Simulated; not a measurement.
# Cl₂FOSn radical: reading failed and doubtful runs

4 inputs were typed for Cl₂FOSn radical. Each is run as it stands; the log then has to tell whether the result can be used.

Method: the settings change from run to run; program: unnamed code, Gaussian basis.

## (1) The relaxed structure

The geometry comes from an earlier relaxation with PBE0-D4 in a triple-zeta def2 set; it is a stationary point. Sn takes a core potential in def2 sets; no spin-orbit term is included.

SMILES `[O][Sn]([F])([Cl])[Cl]`, 5 atoms, charge 0, spin multiplicity 2.

Atoms are counted from 1 here; the program's logs count them from 0.

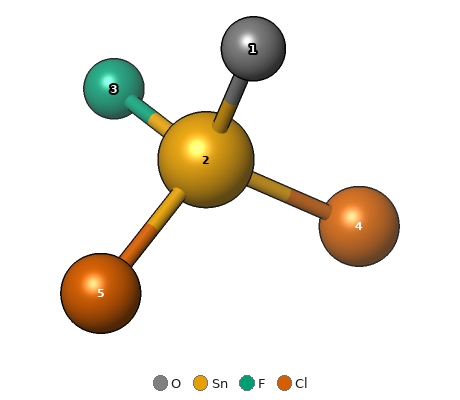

The structure; oxygen grey, tin amber, fluorine teal, chlorine orange; atoms are numbered from 1 in the order of the file.

As a file:

```xyz
5
Cl2FOSn
O    -0.2171   -0.3370    1.9497
Sn    0.0321   -0.0416    0.0209
F     1.4983   -1.0755   -0.5832
Cl   -1.8131   -0.7679   -1.0993
Cl    0.5499    2.1485   -0.3295
```

## (2) Attempt 1

The input, in.yaml:

```yaml
crystal:
  periodic: [false, false, false]
  atoms:
    - {symbol: O, position_ang: [-0.217105, -0.337025, 1.949719]}
    - {symbol: Sn, position_ang: [0.032082, -0.041624, 0.020901]}
    - {symbol: F, position_ang: [1.498279, -1.075534, -0.583230]}
    - {symbol: Cl, position_ang: [-1.813110, -0.767892, -1.099272]}
    - {symbol: Cl, position_ang: [0.549856, 2.148475, -0.329519]}
basis:
  gaussian: {orbitals: def2-TZVPD, fitting: {mean_field: cc-pVTZ-jkfit}}
total_charge: -1
magnetization: {spin_polarized: true, initial_magnetization: 0}
hamiltonian: {xc: {name: B3LYP}}
scf: {lower_state_search: light}
output: {forces: true}
```

Command:

```bash
$ dft run in.yaml --threads 4 --pin off --events-out ev --progress --plain --max-ram 10444MiB
```

The program printed:

```text
Functional definition: B3LYP
  name "B3LYP"
  cite "Stephens, Devlin, Chabalowski & Frisch, J. Phys. Chem. 98, 11623 (1994) doi:10.1021/j100096a001"
  cite "Becke, Phys. Rev. A 38, 3098 (1988) doi:10.1103/PhysRevA.38.3098"
  cite "Lee, Yang & Parr, Phys. Rev. B 37, 785 (1988) doi:10.1103/PhysRevB.37.785"
  cite "Vosko, Wilk & Nusair, Can. J. Phys. 58, 1200 (1980) doi:10.1139/p80-159"
  parameter a0 = 0.2
  parameter ax = 0.72
  parameter ac = 0.81
  exchange = (1 - a0 - ax)*slater_x + ax*b88_x + a0*exact_x
  correlation = (1 - ac)*vwn_rpa_c + ac*lyp_c
Error: <dir> the basis set cc-pVTZ-JKFIT has no functions for Sn
```

Run time: 0.1 s. Hardware: 4 threads of Intel Xeon Platinum 8488C, shared host.

Diagnosis: The program refused the input. The fitting set named has no entry for an element of this molecule. Cure: leave the fitting key out, or name a set that covers all elements and suits the basis. The input also asks for charge -1 and multiplicity 1, not those of the species named; set them back first.

## (3) Attempt 2

The input, in.yaml:

```yaml
crystal:
  periodic: [false, false, false]
  atoms:
    - {symbol: O, position_ang: [-0.416709, -0.491648, 1.710233]}
    - {symbol: Sn, position_ang: [0.189382, 0.020729, 0.067522]}
    - {symbol: F, position_ang: [1.469126, -1.120553, -0.314790]}
    - {symbol: Cl, position_ang: [-1.630114, -0.598814, -1.300567]}
    - {symbol: Cl, position_ang: [0.575099, 2.304728, -0.269780]}
basis:
  gaussian: {orbitals: STO-3G}
magnetization: {spin_polarized: true, initial_magnetization: 4}
hamiltonian: {xc: {name: B3LYP}}
output: {forces: true}
```

The command is unchanged.

The program printed:

```text
Error: a molecule whose nuclei and cores have a total charge of 101 cannot have a net charge of 0 together with 4 unpaired electrons
```

Wall time 0.05 s (4 threads of Intel Xeon Platinum 8488C, shared host).

Diagnosis: Refused before any calculation. The number of unpaired electrons doesn't fit the electron count. Its coordinates are also moved off the relaxed structure. To mend it, make charge and initial_magnetization agree: an even electron count takes an even number of unpaired electrons.

## (4) Attempt 3

The input, in.yaml:

```yaml
crystal:
  periodic: [false, false, false]
  atoms:
    - {symbol: O, position_ang: [-0.217105, -0.337025, 1.949719]}
    - {symbol: Sn, position_ang: [0.032082, -0.041624, 0.020901]}
    - {symbol: F, position_ang: [1.498279, -1.075534, -0.583230]}
    - {symbol: Cl, position_ang: [-1.813110, -0.767892, -1.099272]}
    - {symbol: Cl, position_ang: [0.549856, 2.148475, -0.329519]}
basis:
  gaussian: {orbitals: def2-mTZVPP, point_charges: [{charge: 1.00, position_ang: [5.681, 0.895, -0.587]}]}
magnetization: {spin_polarized: true, initial_magnetization: 7}
hamiltonian: {xc: {name: PBE-QIDH}}
```

The command is unchanged.

The program printed (excerpt; [...] marks lines left out):

```text
Functional definition: PBE-QIDH
  name "PBE-QIDH"
  cite "Brémond, Sancho-García, Pérez-Jiménez & Adamo, J. Chem. Phys. 141, 031101 (2014) doi:10.1063/1.4890314"
  cite "Perdew, Burke & Ernzerhof, Phys. Rev. Lett. 77, 3865 (1996) doi:10.1103/PhysRevLett.77.3865"
[...]
1336 factors; integrals over basis functions are off by at most 2.0e-4 eV
[...]
mean field -35590.65547783 eV, -1307.9324645974 hartree, gradient 3.0e-6 eV, S^2 15.772060; 8 other end points of the search recorded, 0 dependent functions left out
16 core orbitals not correlated: weight in the atoms' cores, before any rotation towards them, 1.000 or more for the frozen orbitals, at most 0.000 for the correlated occupied ones
reference -35590.65549545 eV, -1307.9324652452 hartree; 24, 17 occupied and 98, 105 virtual orbitals, 1336 factors
second order -22.74680948 eV of doubles, -0.00000000 eV of singles
Total energy: -35598.23776528 eV, -1308.2111085219 hartree
```

It took 32 s on 4 threads of Intel Xeon Platinum 8488C, shared host; peak memory 0.77 GiB.

What is wrong: The run converged, but a converged run isn't a right one. The spin is set far too high for this molecule. It asks for 7 unpaired electrons; the ground state has 1. Its energy belongs to an excited spin state, not the ground state. Cure: set initial_magnetization back to that of the ground state, and remove the point charge.

## (5) Attempt 4

The input, in.yaml:

```yaml
crystal:
  periodic: [false, false, false]
  atoms:
    - {symbol: O, position_ang: [-0.240029, -0.394155, 1.878787]}
    - {symbol: Sn, position_ang: [-0.104991, -0.137612, 0.062430]}
    - {symbol: F, position_ang: [1.487316, -0.981011, -0.567619]}
    - {symbol: Cl, position_ang: [-1.787487, -0.818752, -1.096589]}
    - {symbol: Cl, position_ang: [0.272970, 2.213395, -0.218295]}
basis:
  gaussian: {orbitals: cc-pVTZ-PP, point_charges: [{charge: 0.50, position_ang: [5.568, 0.441, 0.039]}]}
magnetization: {spin_polarized: true, initial_magnetization: 1}
hamiltonian: {xc: {name: wPBEh}}
```

The command is unchanged.

The program printed:

```text
Functional definition: wPBEh
  name "wPBEh"
  cite "Heyd, Scuseria & Ernzerhof, J. Chem. Phys. 118, 8207 (2003) doi:10.1063/1.1564060"
  cite "Krukau, Vydrov, Izmaylov & Scuseria, J. Chem. Phys. 125, 224106 (2006) doi:10.1063/1.2404663"
  cite "Heyd & Scuseria, J. Chem. Phys. 120, 7274 (2004) doi:10.1063/1.1668634"
  cite "Ernzerhof & Perdew, J. Chem. Phys. 109, 3313 (1998) doi:10.1063/1.476928"
  cite "Perdew, Burke & Ernzerhof, Phys. Rev. Lett. 77, 3865 (1996) doi:10.1103/PhysRevLett.77.3865"
  parent pbe
  parameter a = 0.25
  parameter omega = 0.11/bohr
  exchange = wpbe_x - a*pbe_x_sr(omega) + a*exact_x_sr(omega)
  correlation = pbe_c
Error: <dir> the basis set cc-pVTZ-PP has no functions for O
```

It took 0.1 s on 4 threads of Intel Xeon Platinum 8488C, shared host.

What is wrong: Refused before any calculation. The basis set is misnamed or doesn't suit the job. Its coordinates are also moved off the relaxed structure. Cure: name an orbital basis set that the library holds for every element here, and remove the point charge.

## (6) How the tries ended

```tsv
attempt	level	ended	cause	time
1	B3LYP/def2-TZVPD	refused	the fitting set named has no entry for an element of this molecule	0.1 s
2	B3LYP/STO-3G	refused	the number of unpaired electrons doesn't fit the electron count	0.05 s
3	PBE-QIDH/def2-mTZVPP	converged	the spin is set far too high for this molecule	32 s
4	wPBEh/cc-pVTZ-PP	refused	the basis set is misnamed or doesn't suit the job	0.1 s
```

3 refused, 1 converged. A refusal costs next to no computing time. The dangerous case is the input that converges on a wrong geometry, charge, spin, basis or grid: often only a look at the input shows it.
